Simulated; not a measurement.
# CH₆BNSi: a spread of methods and bases, part 2 of 2

Gaussian basis; the settings change from run to run. The steps go on from the part before.

## (6) BCCD(T)/cc-pVDZ

Set apart from the defaults: unrestricted orbitals, correlated electrons set to all, 4 DIIS vectors, high accuracy.

in.yaml

```yaml
crystal:
  periodic: [false, false, false]
  atoms:
    - {symbol: Si, position_ang: [0.301781, 1.464771, 0.412681]}
    - {symbol: N, position_ang: [-0.174916, -0.169920, 0.181862]}
    - {symbol: B, position_ang: [-0.774064, -1.369914, 0.401887]}
    - {symbol: C, position_ang: [0.099723, -1.218138, -0.853983]}
    - {symbol: H, position_ang: [-0.138516, 2.286047, -0.745269]}
    - {symbol: H, position_ang: [-0.322356, 1.967886, 1.661218]}
    - {symbol: H, position_ang: [1.782455, 1.548514, 0.512203]}
    - {symbol: H, position_ang: [-1.482242, -1.942198, 1.157414]}
    - {symbol: H, position_ang: [-0.332533, -1.032152, -1.835881]}
    - {symbol: H, position_ang: [1.123867, -1.586197, -0.889329]}
basis:
  gaussian: {orbitals: cc-pVDZ}
magnetization: {spin_polarized: true, initial_magnetization: 0}
hamiltonian: {xc: {name: HF}}
correlation: {method: bccd_t, electrons: all, diis_vectors: 4}
accuracy: high
```

Command:

```
$ dft run in.yaml --threads 2 --pin off --events-out ev --progress --plain --max-ram 4352MiB
```

The log of the run, shortened:

```text
Functional definition: HF
  name "HF"
  cite "Fock, Z. Phys. 61, 126 (1930) doi:10.1007/BF01340294"
  parent pbe
[...]
2155 factors; integrals over basis functions are off by at most 3.9e-9 eV
[...]
mean field -11140.85914479 eV, -409.4190220255 hartree, gradient 5.2e-8 eV, S^2 0.000000; 0 other end points of the search recorded, 0 dependent functions left out
reference -11140.85914479 eV, -409.4190220255 hartree; 19, 19 occupied and 71, 71 virtual orbitals, 2155 factors
second order -13.60943728 eV of doubles, -0.00000000 eV of singles
cycle   1  -14.35674006 eV  change   -7.5e-1 eV  update   9.5e-2
[...]
cycle  21  -14.86492808 eV  change   2.5e-10 eV  update   3.1e-9
perturbative correction -0.49661816 eV, -0.0182503807 hartree
Total energy: -11156.22069102 eV, -409.9835484371 hartree
```

Wall time 66 s (2 threads of Intel Xeon 6975P-C, shared host); peak memory 2.2 GiB.

⟨S²⟩ 0.000.

## (7) B97M-V/x2c-TZVPPall

Set apart from the defaults: atoms shaken by 0.08 Å.

in.yaml

```yaml
crystal:
  periodic: [false, false, false]
  atoms:
    - {symbol: Si, position_ang: [0.340286, 1.438182, 0.289247]}
    - {symbol: N, position_ang: [-0.140708, -0.016490, 0.163768]}
    - {symbol: B, position_ang: [-0.838006, -1.337283, 0.414348]}
    - {symbol: C, position_ang: [0.202546, -1.155684, -0.799201]}
    - {symbol: H, position_ang: [-0.231526, 2.306060, -0.760182]}
    - {symbol: H, position_ang: [-0.252389, 1.894878, 1.568005]}
    - {symbol: H, position_ang: [1.890557, 1.675866, 0.488996]}
    - {symbol: H, position_ang: [-1.404733, -1.781546, 1.178922]}
    - {symbol: H, position_ang: [-0.285355, -0.958074, -1.836362]}
    - {symbol: H, position_ang: [1.080444, -1.464438, -0.900947]}
basis:
  gaussian: {orbitals: x2c-TZVPPall}
hamiltonian: {xc: {name: B97M-V}}
output: {forces: true}
```

The command is unchanged.

The log of the run, shortened:

```text
Functional definition: B97M-V
  name "B97M-V"
  cite "Mardirossian & Head-Gordon, J. Chem. Phys. 142, 074111 (2015) doi:10.1063/1.4907719"
  cite "Becke, J. Chem. Phys. 107, 8554 (1997) doi:10.1063/1.475007"
  cite "Vydrov & Van Voorhis, J. Chem. Phys. 133, 244103 (2010) doi:10.1063/1.3521275"
  # Of w^i u^j: cxij and so on, Table III.
[...]
  gx(w, u) = cx00 + cx01*u + cx02*u^2 + (cx10 + cx11*u)*w
  gss(w, u) = css00 + css02*u^2 + css10*w + (css32*w^3 + css42*w^4)*u^2
  gos(w, u) = cos00 + cos01*u + cos03*u^3 + cos10*w + cos32*w^3*u^2
[...]
      + integral(e_c_pw_mod_opposite_spin*gos(b97_w_opposite, b97_u_opposite)) + vv10(b, c)
1161 factors; their error is unknown
[...]
mean field -11193.67815173 eV, -411.3600847285 hartree, gradient 6.6e-5 eV, S^2 0.000000; 0 other end points of the search recorded, 0 dependent functions left out
[...]
Relativity: scalar
Atom 0 at     0.340286     1.438182     0.289247 Å, force     2.522931     6.691926     1.755637 eV/Å
Atom 1 at    -0.140708    -0.016490     0.163768 Å, force    -3.142990   -10.577905    -0.446509 eV/Å
Atom 2 at    -0.838006    -1.337283     0.414348 Å, force     6.131509     5.508638    -4.792083 eV/Å
Atom 3 at     0.202546    -1.155684    -0.799201 Å, force   -10.307773     3.090254    -0.267446 eV/Å
Atom 4 at    -0.231526     2.306060    -0.760182 Å, force     0.292127     0.144341    -0.314958 eV/Å
Atom 5 at    -0.252389     1.894878     1.568005 Å, force     0.008384     0.321166     0.095555 eV/Å
Atom 6 at     1.890557     1.675866     0.488996 Å, force    -1.157957    -0.317411    -0.513966 eV/Å
Atom 7 at    -1.404733    -1.781546     1.178922 Å, force    -2.608393    -1.871138     2.951257 eV/Å
Atom 8 at    -0.285355    -0.958074    -1.836362 Å, force     0.877640    -0.494535     1.706293 eV/Å
Atom 9 at     1.080444    -1.464438    -0.900947 Å, force     7.384521    -2.495336    -0.173779 eV/Å
Dipole moment:    -0.085367    -0.384054    -0.121737 e Å
```

Wall time 6 s (2 threads of Intel Xeon 6975P-C, shared host).

Largest force 11.044 eV/Å, dipole 1.98 D.

## (8) RPBE/def2-TZVP

Set apart from the defaults: finite nuclei, a point charge of 2.00 e beside it, D4 dispersion.

in.yaml

```yaml
crystal:
  periodic: [false, false, false]
  atoms:
    - {symbol: Si, position_ang: [0.301781, 1.464771, 0.412681]}
    - {symbol: N, position_ang: [-0.174916, -0.169920, 0.181862]}
    - {symbol: B, position_ang: [-0.774064, -1.369914, 0.401887]}
    - {symbol: C, position_ang: [0.099723, -1.218138, -0.853983]}
    - {symbol: H, position_ang: [-0.138516, 2.286047, -0.745269]}
    - {symbol: H, position_ang: [-0.322356, 1.967886, 1.661218]}
    - {symbol: H, position_ang: [1.782455, 1.548514, 0.512203]}
    - {symbol: H, position_ang: [-1.482242, -1.942198, 1.157414]}
    - {symbol: H, position_ang: [-0.332533, -1.032152, -1.835881]}
    - {symbol: H, position_ang: [1.123867, -1.586197, -0.889329]}
basis:
  gaussian: {orbitals: def2-TZVP, nuclear_model: gaussian, point_charges: [{charge: 2.00, position_ang: [5.332, -0.920, 0.971]}]}
hamiltonian: {xc: {name: RPBE}, dispersion: d4}
output: {forces: true}
```

The command is unchanged.

The log of the run, shortened:

```text
Functional definition: RPBE
  name "RPBE"
  cite "Hammer, Hansen & Nørskov, Phys. Rev. B 59, 7413 (1999) doi:10.1103/PhysRevB.59.7413"
  cite "Perdew, Burke & Ernzerhof, Phys. Rev. Lett. 77, 3865 (1996) doi:10.1103/PhysRevLett.77.3865"
[...]
1020 factors; their error is unknown
[...]
mean field -11179.47097775 eV, -410.8379807145 hartree, gradient 1.5e-5 eV, S^2 0.000000; 0 other end points of the search recorded, 0 dependent functions left out
[...]
reference -11179.47102558 eV, -410.8379824723 hartree; 19, 19 occupied and 147, 147 virtual orbitals, 1020 factors
Total energy: -11180.16502056 eV, -410.8634863177 hartree
Atom 0 at     0.301781     1.464771     0.412681 Å, force    -0.945629     0.484994    -0.072768 eV/Å
Atom 1 at    -0.174916    -0.169920     0.181862 Å, force     0.525888     0.586762     0.245435 eV/Å
Atom 2 at    -0.774064    -1.369914     0.401887 Å, force    -0.622540    -0.706811     0.357305 eV/Å
Atom 3 at     0.099723    -1.218138    -0.853983 Å, force    -0.090382    -0.093916    -0.365377 eV/Å
Atom 4 at    -0.138516     2.286047    -0.745269 Å, force     0.155331     0.058598    -0.111908 eV/Å
Atom 5 at    -0.322356     1.967886     1.661218 Å, force     0.113093     0.023586     0.170891 eV/Å
Atom 6 at     1.782455     1.548514     0.512203 Å, force     0.635029    -0.157580     0.045770 eV/Å
Atom 7 at    -1.482242    -1.942198     1.157414 Å, force    -0.033951    -0.067737     0.069394 eV/Å
Atom 8 at    -0.332533    -1.032152    -1.835881 Å, force    -0.026112    -0.016159    -0.238384 eV/Å
Atom 9 at     1.123867    -1.586197    -0.889329 Å, force     0.437996    -0.187618    -0.071069 eV/Å
Dipole moment:    -0.434701     0.124789    -0.070806 e Å
```

It took 1.4 s on 2 threads of Intel Xeon 6975P-C, shared host.

Largest force 1.065 eV/Å, dipole 2.20 D.

## (9) wB97X-V/pcseg-2

This run has charge -1, multiplicity 2, a grid of angular degree 11.

in.yaml, as its differences from that of step 8:

```diff
@@ -14,4 +14,5 @@
 basis:
-  gaussian: {orbitals: def2-TZVP, nuclear_model: gaussian, point_charges: [{charge: 2.00, position_ang: [5.332, -0.920, 0.971]}]}
-hamiltonian: {xc: {name: RPBE}, dispersion: d4}
-output: {forces: true}
+  gaussian: {orbitals: pcseg-2, final_grid: {core_spheres: 5, valence_spheres: 4, degree: 11}}
+total_charge: -1
+magnetization: {spin_polarized: true, initial_magnetization: 1}
+hamiltonian: {xc: {name: wB97X-V}}
```

The command is unchanged.

The log of the run, shortened:

```text
Functional definition: wB97X-V
  name "wB97X-V"
  cite "Mardirossian & Head-Gordon, Phys. Chem. Chem. Phys. 16, 9904 (2014) doi:10.1039/C3CP54374A"
  cite "Becke, J. Chem. Phys. 107, 8554 (1997) doi:10.1063/1.475007"
  cite "Vydrov & Van Voorhis, J. Chem. Phys. 133, 244103 (2010) doi:10.1063/1.3521275"
[...]
      + integral(e_c_pw_opposite_spin*poly(b97_u_opposite, cos0, cos1)) + vv10(b, c)
1060 factors; their error is unknown
284 factors; integrals over basis functions are off by at most 9.2e-6 eV
[...]
mean field -11176.22293918 eV, -410.7186174988 hartree, gradient 2.2e-5 eV, S^2 0.752557; 6 other end points of the search recorded, 0 dependent functions left out
reference -11176.22293668 eV, -410.7186174069 hartree; 20, 19 occupied and 188, 189 virtual orbitals, 1060 factors
Total energy: -11176.22293668 eV, -410.7186174069 hartree
```

Run time: 13 s. Hardware: 2 threads of Intel Xeon 6975P-C, shared host; peak memory 0.78 GiB.

⟨S²⟩ 0.753.

## (10) All runs side by side

| level | charge | multiplicity | geometry | functions | energy (eV) | time |
| --- | --- | --- | --- | --- | --- | --- |
| PBE-QIDH/cc-pVTZ | 0 | 3 | relaxed | 208 | -11164.022 | 26 s |
| revPBE/6-31G | -1 | 2 | scaled | 52 | -11167.824 | 3.2 s |
| B2GP-PLYP/cc-pVDZ | -1 | 2 | relaxed | 90 | -11166.873 | 4.9 s |
| BLYP/6-31++G** | 0 | 1 | shaken | 116 | -11174.538 | 1.2 s |
| BCCD(T)/cc-pVDZ | 0 | 1 | relaxed | 90 | -11156.221 | 66 s |
| B97M-V/x2c-TZVPPall | 0 | 1 | shaken | 219 | -11193.678 | 6 s |
| RPBE/def2-TZVP | 0 | 1 | relaxed, point charge | 166 | -11180.165 | 1.4 s |
| wB97X-V/pcseg-2 | -1 | 2 | relaxed | 208 | -11176.223 | 13 s |

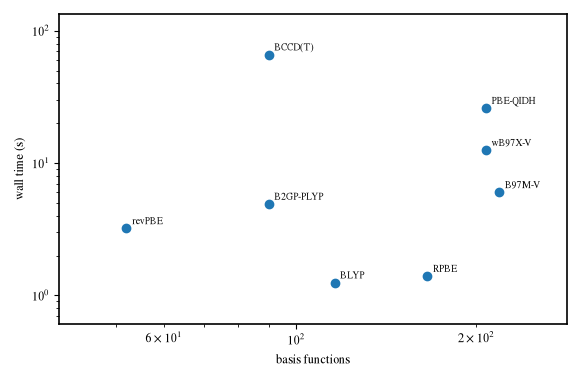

Wall time against the number of basis functions (shared host).

## (11) Results

What follows sums up all 2 parts.

| quantity | value |
| --- | --- |
| runs | 8 |
| quickest | BLYP/6-31++G**, 1.2 s |
| slowest | BCCD(T)/cc-pVDZ, 66 s |

What this shows: The runs differ in state or geometry as well as level, so their energies can't be set against each other. BCCD(T)/cc-pVDZ took 53 times as long as BLYP/6-31++G**. The jobs differ in tasks and options as well as level.
